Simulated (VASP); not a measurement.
# Atoms in MgV₂O₄

MgV₂O₄ in the cubic space group Fd3̄m; a = 8.451 Å. The picture shows the structure after relaxing cell and atoms with PBEsol+U in VASP.

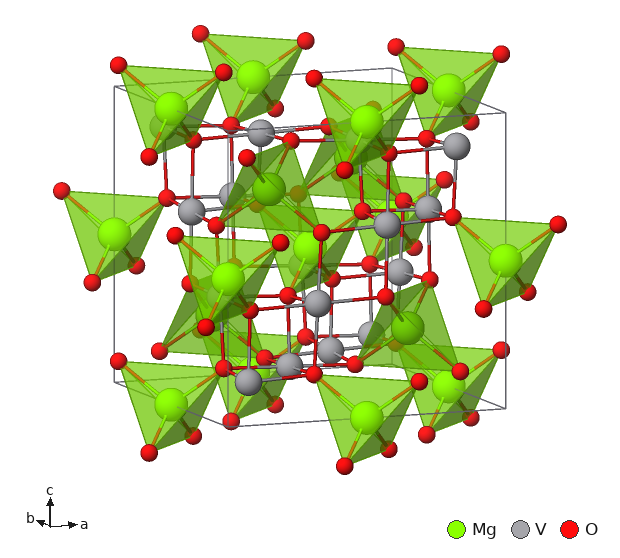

The Mg atoms sit inside the shaded polyhedra. The frame is the conventional cell. Atoms beyond the cell are drawn where they complete the neighbours of those inside.

Around each Mg lie four O, at the corners of a regular tetrahedron, 1.97 Å away. Around each V lie six O, at the corners of an octahedron, 2.04 Å away. No two MgO₄ tetrahedra have an atom in common. The VO₆ octahedra share edges with one another. Each O is bound to one Mg and three V. Taken together, the bonds run through the whole crystal in three dimensions.

With 8 formula units in a cell of 603.6 Å³ the density is 4.19 g/cm³. The relaxed cell's volume is 1.1 % larger than the measured one.

Measured cost: 2.6 min on 8 MPI ranks of AMD EPYC 9R45 (Zen 5), shared host (VASP, cell relaxation, PBEsol+U, spin-polarised, MgV2O4, 14 atoms, k-mesh 5×5×5, cutoff 520 eV).
